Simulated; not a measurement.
# Charge state 0 of As_O in Al2O3 (R-3c), part 2 of 2

Aim: the structure, spin and electronic states of As_O in Al2O3 (R-3c) with charge 0. The model is a cell of 80 host atoms with 1 O taken out and 1 As put in.

Plane-wave PAW DFT, PBEsol; relaxation and single points of a defect supercell.

So far: Set-up; Geometry, PBEsol.

### Step 2. Geometry, PBEsol (continued)

Level of this step: plane-wave PAW DFT, PBEsol; relaxation of all atoms of a defect supercell; PAW set soft_1.

Step by step:

| step | energy less that of the first step (eV) | largest force component (eV/Å) |
| --- | --- | --- |
| 1 | 0.0000 | 12.2479 |
| 2 | -5.9718 | 4.1792 |
| 3 | -8.3683 | 0.4910 |
| 4 | -8.4750 | 0.2569 |
| 5 | -8.4799 | 0.0595 |
| 6 | -8.4802 | 0.0051 |

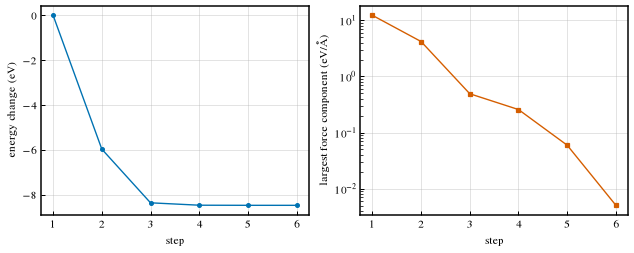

Energy and largest force along the relaxation.

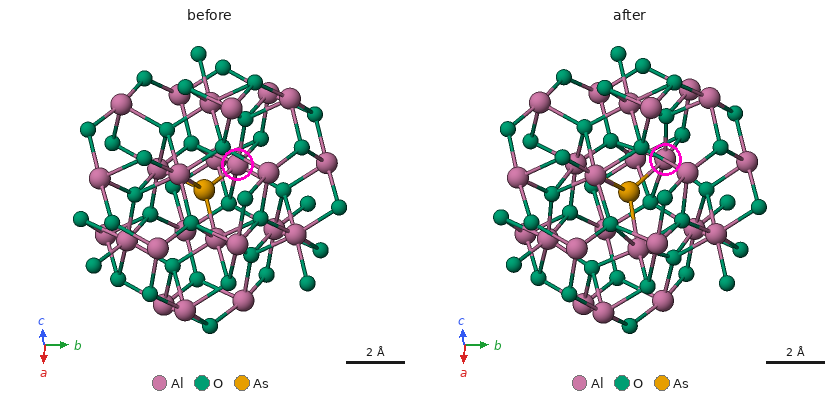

Before and after: the atoms that start within 5 Å of the centre. Al2, which moves most, is ringed if it is among them.

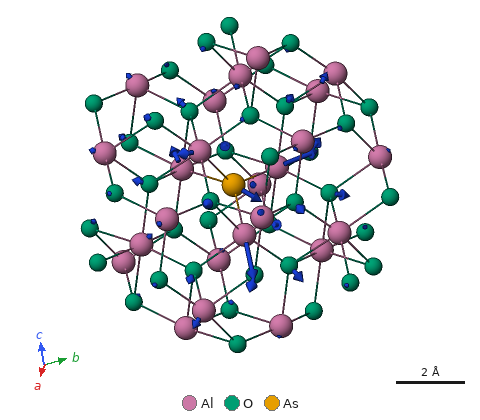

Displacements in the relaxation from the typed sites near the centre, exaggerated, the mean shift taken out; the longest in the cell stands for 0.38 Å.

The atoms that moved most (Å, from the sites as typed, ahead of the random displacement, the mean shift of all atoms taken out):

| atom | dx | dy | dz | length |
| --- | --- | --- | --- | --- |
| Al2 | -0.358 | 0.035 | -0.128 | 0.382 |
| Al41 | 0.148 | 0.327 | 0.129 | 0.381 |
| As49 | -0.102 | 0.176 | 0.000 | 0.203 |
| Al53 | -0.041 | -0.158 | -0.087 | 0.185 |
| Al54 | 0.157 | -0.044 | 0.087 | 0.185 |
| O25 | -0.126 | -0.049 | -0.069 | 0.152 |
| O7 | 0.105 | 0.085 | 0.069 | 0.152 |
| O26 | -0.115 | 0.077 | -0.049 | 0.146 |

The largest force component ends at 0.0051 eV/Å, within the tolerance of 0.02 eV/Å. The energy fell by 8.48 eV, counted from the randomly displaced start.

Neighbours of As49 at the end:

| atom | distance (Å) |
| --- | --- |
| Al41 | 2.144 |
| Al2 | 2.144 |
| Al53 | 2.276 |
| Al54 | 2.276 |
| O47 | 2.732 |
| O65 | 2.733 |
| O45 | 2.778 |
| O57 | 2.779 |
| O18 | 2.793 |
| O58 | 2.793 |
| O80 | 2.811 |
| O16 | 2.811 |
| O50 | 2.833 |
| O26 | 2.833 |

### Step 3. Levels and charges at this geometry

Defect states can disperse in a cell of this size, so the energy is taken again at a 2×2×2 shifted mesh, on the relaxed structure. This run also reports how far each state near the gap is spread, and the spin density at the nuclei.

The sampling is now a 2×2×2 shifted mesh.

Input file q0_M1.point/input.yaml:

```yaml
crystal:
  checkpoint: "../q0_M1.relax.run"
  host: checkpoint
basis:
  ecutwfc: 420
  xc_grid: 2
hamiltonian:
  xc: pbesol
  pseudopotentials: { kind: paw, paw: { folder: soft_1 }, xc_functional: pbe }
kpoints:
  mp_grid: { grid: [2, 2, 2], shift: [0.5, 0.5, 0.5] }
magnetization:
  spin_polarized: true
  initial_magnetization: 1
  spin_locking: { lock_magnetization: hard }
scf:
  occupations: { method: fermi_dirac, width: 0.01 }
  max_iter: 60
output:
  forces: true
  eigenvalues: true
  charged_corrections:
    epsilon: [3.29, 3.29, 3.26]
    static_epsilon: [9.66, 9.66, 11.75]
    defect_position: [0.625, 0.277916, 0.472084]
  eigenstates: { localisation: true }
  populations: true
  efg: {}
checkpoint:
  read: "../q0_M1.relax.run"
  write: "../q0_M1.point.run"
  compress: false
  write_wavefunctions: false
  write_every: 100000
```

Run with:

```console
$ dft run input.yaml --threads 4 --pin off --max-ram 7536MiB --backend cpu --events-out ev --progress --plain --runs-dir out
```

Numbers of over 12 decimals in the logs are rounded to 6 here.

What it wrote:

```text
[...]
crystal.checkpoint: the structure is that of <dir>, a `relax` run, at its step 6: its result, under pbesol at a charge of 0 e; 80 atoms read, 0 with a starting moment; crystal.structure_sha256 for this input is
[...]
Crystal: 80 atoms, lattice volume = 684.717 Å³
Basis set: ecut = 420 eV, 13355 PW (Γ), exchange–correlation on 144×144×144 points (8 copies of the dense FFT grid, shifted against one another)
Bands: 277, of which v1, the nominal top of the filled ones, is band 197 counted from 1 (196 counted from 0)
Symmetry: 1 space group operations
[...]
k-points: 4 of 8 (time reversal used)
[...]
Stability of the state it starts from, as read at its close in the collinear treatment: not read negative (Ritz values of 1 − χ₀K, real part plus size of imaginary part, from 0.99 to 1.8, by its mixing steps under no symmetry); [...]
Starting moments: Σ|m| = 1 μB on 80 of 80 sites; this step starts from the density that it was given
[...]
iter 1 solved again at ethr=2.75e-7 eV; its pass at ethr=3.10e-3 eV (dr2=1.08e-3 eV) is discarded
[...]
SCF iter   7: F=-48073.810966 eV  HF=-48073.810966 eV  |F-HF|=4.51e-10  |Δ(HF+E_count)|=   6.42e-9  Δρ=3.58e-7 (↑3.58e-7 ↓3.56e-7)  dr2=2.54e-9  dr2_m=5.36e-11  M=1.000 μB ∫|m|=1.073 μB  ethr=3.91e-12  ⟨swp⟩=3.0  Hψ=4262  notcnv=0
SCF 1 converged in 7 iterations: F = -48073.810966 eV  dr2 = 2.54e-9
[...]
SCF converged after 7 iterations
[...]
Magnetization: 1.0000 μB (197.0000 up, 196.0000 down)
Absolute magnetization: 1.0742 μB (∫|ρ↑−ρ↓|, with the PAW one-centre terms)
[...]
Per-site moments (μB) at R_I (Å): [(4.5561347794735834e-5, 0.755963), (-0.000895701, 0.729338), (9.676020977289166e-6, 0.764835), [... 77 left out ...]
Free energy (F): -48073.810966 eV
[...]
Internal energy: -48073.810966 eV  (E = F + TS)
E sigma→0 (E₀):  -48073.810966 eV
Fermi energy:    10.753737 (↑ 12.295967, ↓ 10.651444) eV
[...]
--- Forces (eV/Å), atoms counted from 1 ---
  atom   1  Al    -0.00356321    -0.00065333    -0.00065510
  atom   2  Al    -0.02805690    -0.00705855     0.00432940
  [... 13 atoms left out ...]
  atom  16  O      0.00667067     0.01284871    -0.00115629
  [... 24 atoms left out ...]
  atom  41  Al     0.02054872     0.02292256    -0.00471693
  [... 3 atoms left out ...]
  atom  45  O      0.00051889    -0.00173951    -0.00079805
  [... 3 atoms left out ...]
  atom  49  As    -0.01385723     0.02136335     0.00060379
  [... 3 atoms left out ...]
  atom  53  Al     0.01191555    -0.01981766    -0.00857947
  atom  54  Al     0.01168687    -0.02008102     0.00870991
  [... 2 atoms left out ...]
  atom  57  O      0.00060640    -0.00142150     0.00181317
  atom  58  O     -0.01796727     0.00816481    -0.01121850
  [... 21 atoms left out ...]
  atom  80  O     -0.01423730     0.00027312     0.00023862
  max |Σ_I F_I| component: 1.32e-6 eV/Å
--- PAW observables at the nuclei: V_zz in 10²¹ V/m², potentials from the cell's mean, atoms counted from 1 ---
  [... 2 lines on atoms farther from the defect left out ...]
  atom   2  Al V_zz =    -4.847807   η = 0.3376   by run symmetry: allowed
            electrostatic potential = -1232.822830 V   contact ρ = 10083.902140 e/Å³   contact ρ_s (e/Å³): all electrons -0.119011, valence -0.120593
  [... 26 lines on atoms farther from the defect left out ...]
  atom  16  O  V_zz =    +3.612518   η = 0.4657   by run symmetry: allowed
[...]
atom  41  Al V_zz =    -4.848089   η = 0.3367   by run symmetry: allowed
[...]
atom  45  O  V_zz =    -3.087322   η = 0.6164   by run symmetry: allowed
[...]
atom  49  As V_zz =   +46.412346   η = 0.0509   by run symmetry: allowed
[...]
atom  53  Al V_zz =    -3.122116   η = 0.2489   by run symmetry: allowed
[...]
atom  54  Al V_zz =    -3.116190   η = 0.2509   by run symmetry: allowed
[...]
atom  57  O  V_zz =    -3.089359   η = 0.6164   by run symmetry: allowed
[...]
atom  58  O  V_zz =    -3.538347   η = 0.8722   by run symmetry: allowed
[...]
atom  80  O  V_zz =    +3.613038   η = 0.4646   by run symmetry: allowed
[...]
--- Band table (eV; the first three rows and the last of 8) ---
[...]
[... further k-points left out ...]
--- Löwdin populations: 80 sites ---
  site symbol       q [e]    m [muB]
     0     Al      1.7405    -0.0003
     1     Al      1.8912    -0.0009
  [... 13 atoms left out ...]
    15      O      6.7822     0.0023
  [... 24 atoms left out ...]
    40     Al      1.8913    -0.0009
  [... 3 atoms left out ...]
    44      O      6.7562     0.0554
  [... 3 atoms left out ...]
    48     As     15.2225     0.6604
  [... 3 atoms left out ...]
    52     Al      1.8417     0.0308
    53     Al      1.8417     0.0309
  [... 2 atoms left out ...]
    56      O      6.7562     0.0554
    57      O      6.7799     0.0131
  [... 21 atoms left out ...]
    79      O      6.7822     0.0023
  spilling = 0.007819 (of n_electrons = 393.000000)
```

The job ended after 4.3 min (4 threads of Arm Neoverse N1, shared host; peak memory 4 GiB; 15 min of CPU time).

In the SCF lines HF is the Harris–Foulkes energy and dr2 the Hartree energy of the density residual, in eV; the loop may stop once dr2 is under the threshold and the program's other checks hold. Hψ counts applications of the Hamiltonian.

Under PBEsol at a 2×2×2 shifted mesh the largest force component on this structure is 0.03 eV/Å.

From eigenstates.tsv, first k-point; energies on the run's zero. The participation number counts the atoms that a state is spread over, of 80; bands count from 0.

| spin | band | energy (eV) | occupation | participation | largest share on | share |
| --- | --- | --- | --- | --- | --- | --- |
| down | 190 | 7.537 | 1.00 | 36.5 | O47 | 0.05 |
| down | 191 | 7.634 | 1.00 | 29.0 | O58 | 0.07 |
| down | 192 | 7.651 | 1.00 | 35.7 | O18 | 0.06 |
| down | 193 | 7.703 | 1.00 | 33.2 | O80 | 0.08 |
| down | 194 | 9.682 | 1.00 | 6.0 | As49 | 0.37 |
| down | 195 | 10.159 | 1.00 | 5.4 | As49 | 0.40 |
| down | 196 | 11.164 | 0.00 | 3.9 | As49 | 0.49 |
| down | 197 | 14.235 | 0.00 | 78.3 | O7 | 0.02 |
| down | 198 | 15.661 | 0.00 | 76.9 | O7 | 0.02 |
| down | 199 | 16.404 | 0.00 | 33.0 | Al53 | 0.08 |
| down | 200 | 16.542 | 0.00 | 45.7 | As49 | 0.05 |
| up | 191 | 7.621 | 1.00 | 27.5 | O58 | 0.07 |
| up | 192 | 7.644 | 1.00 | 37.7 | O18 | 0.06 |
| up | 193 | 7.694 | 1.00 | 32.5 | O80 | 0.08 |
| up | 194 | 9.522 | 1.00 | 6.1 | As49 | 0.37 |
| up | 195 | 9.959 | 1.00 | 5.6 | As49 | 0.39 |
| up | 196 | 10.359 | 1.00 | 3.9 | As49 | 0.48 |
| up | 197 | 14.225 | 0.00 | 78.3 | O7 | 0.02 |
| up | 198 | 15.646 | 0.00 | 76.8 | O38 | 0.02 |
| up | 199 | 16.294 | 0.00 | 25.9 | Al53 | 0.09 |
| up | 200 | 16.473 | 0.00 | 40.5 | As49 | 0.07 |
| up | 201 | 16.534 | 0.00 | 56.3 | As49 | 0.04 |

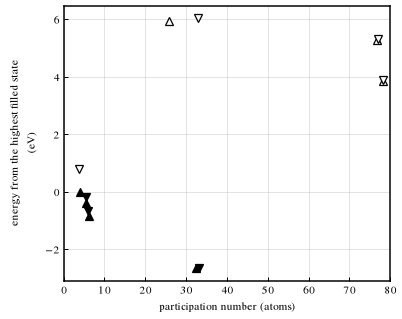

States next to the filling edge at the first k-point: energy against spread. Filled marks are occupied, open marks empty; triangles up and down are the spins.

Under PBEsol at the first k-point of a 2×2×2 shifted mesh, the highest filled state is spin up, spread over 4 of 80 atoms, and the lowest empty one, 0.80 eV above it, is spin down, spread over 4 of 80 atoms.

Valence electrons by atom (Löwdin), nearest atoms first, with the excess over far atoms of the same element, which can also hold differences between inequivalent host sites (the log counts sites from 0):

| atom | distance from the centre (Å) | electrons | excess |
| --- | --- | --- | --- |
| As49 | 0.20 | 15.222 | - |
| Al54 | 2.12 | 1.842 | 0.099 |
| Al53 | 2.13 | 1.842 | 0.099 |
| Al41 | 2.23 | 1.891 | 0.148 |
| Al2 | 2.24 | 1.891 | 0.148 |
| O80 | 2.64 | 6.782 | 0.007 |
| O16 | 2.64 | 6.782 | 0.007 |
| O57 | 2.71 | 6.756 | -0.019 |

The largest moments in the atoms' spheres: As49 0.23, O57 0.05, O45 0.05, O47 0.03, O65 0.03, O46 0.01 μB.

Isotropic hyperfine couplings from the contact spin densities (Fermi contact term with core polarisation, no dipolar part), the largest:

| atom | isotope | distance from the centre (Å) | contact spin density (e/Å³) | A (MHz) |
| --- | --- | --- | --- | --- |
| Al54 | 27Al | 2.12 | 0.402 | 69.5 |
| Al53 | 27Al | 2.13 | 0.400 | 69.2 |
| O45 | 17O | 2.72 | 0.515 | -46.2 |
| O57 | 17O | 2.71 | 0.515 | -46.2 |
| Al2 | 27Al | 2.24 | -0.119 | -20.6 |
| Al41 | 27Al | 2.23 | -0.119 | -20.6 |
| Al61 | 27Al | 4.69 | 0.0931 | 16.1 |
| Al12 | 27Al | 4.68 | 0.0930 | 16.1 |
| As49 | 75As | 0.20 | 0.108 | 12.3 |
| O47 | 17O | 2.85 | 0.134 | -12.0 |

### Step 4. Outcome

* charge: 0
* total moment: 1.00 μB, locked in the input
* energy gained in the first finished relaxation of this state as set up: 8.48 eV, from the randomly displaced start
* largest displacement from the ideal sites: 0.38 Å
* neighbours of As49: Al 2.14, Al 2.14, Al 2.28, Al 2.28, O 2.73, O 2.73, O 2.78, O 2.78, O 2.79 Å
* move of As49 off its site: 0.20 Å
* highest filled state at the first k-point: spin up, spread over 4 of 80 atoms
* lowest empty state at the first k-point: 0.80 eV above it, spin down, spread over 4 of 80 atoms
* largest contact hyperfine coupling: 69 MHz (27Al, Al54)

What this shows: At charge 0 the cell relaxes by 8.48 eV from its start (a figure that depends in part on that start) in its first finished relaxation; after the last one (PBEsol) atoms stand up to 0.38 Å from the ideal sites; at the first k-point the highest filled state is spread over 4 of 80 atoms and the lowest empty one lies 0.80 eV above it. place-levels (PBEsol) holds charge 0 at 1 μB, and puts (+1/0) at 2.72 eV and (0/−1) at 3.52 eV above the valence top, with a gap of 6.04 eV. The energy fell by 8.480 eV from the randomly displaced start; against the sites as typed, Al2 ends farthest off, by 0.38 Å, once the mean shift is taken out. Keep in mind: PBEsol makes the gap too small and tends to spread out bound carriers.

[Logs are printed without paths, hosts, clocks, repeated set-up lines and the standing remarks that a program may print on its own settings, such as how far it seeks lower states.]

[Hosts, paths, dates, database ids (printed as entryN), source tags and the programs' standing remarks are cut or masked in the printed files.]

[A defect's name tells the site on which it was built; relaxed atoms can leave that site.]

[For some hosts the program warned that the k-mesh of the response run may be too coarse for force constants and the static dielectric constant; such warnings are not shown here.]
